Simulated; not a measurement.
# Ca₂Si: infrared lines

Ca₂Si in the cubic space group Fm3̄m; a = 7.001 Å. The modes were computed with LDA by linear response. Each line is drawn with a width of 10 cm⁻¹, chosen for the plot; the lines are those of transverse modes, and the longitudinal ones of polar modes lie higher.

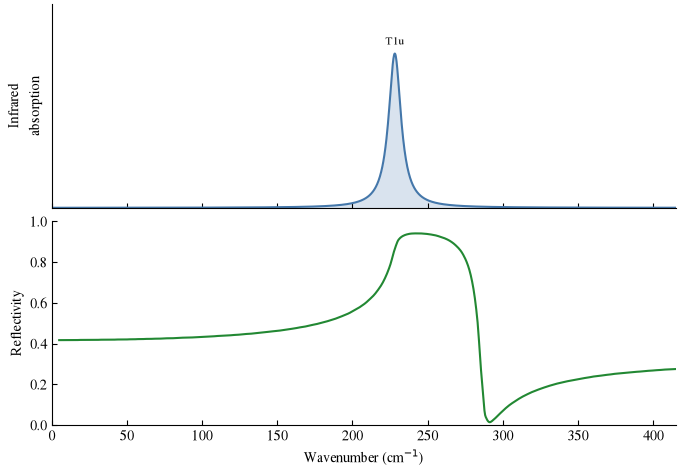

Of the 9 modes at the zone centre three are acoustic. The other 6 lie at two frequencies. Only the T1u mode at 228.2 cm⁻¹ shows in the infrared spectrum. The vibrations raise the dielectric constant from 13.71 (electrons alone) to 21.6. By the Lyddane–Sachs–Teller relation the longitudinal partner of the single infrared mode then lies at 286 cm⁻¹. More than 80 % of the light is reflected from about 225 to 275 cm⁻¹: the reststrahlen band. The reflectivity treats each mode as an oscillator whose damping is assumed to be 2 % of its frequency.

Whether Ca₂Si takes this structure at room conditions isn't tested here.

Measured cost: 76 s on 4 threads of Arm Neoverse V1, shared host (DFPT phonons, LDA, Ca2Si, 3 atoms, k-mesh 8×8×8, cutoff 979.6 eV).
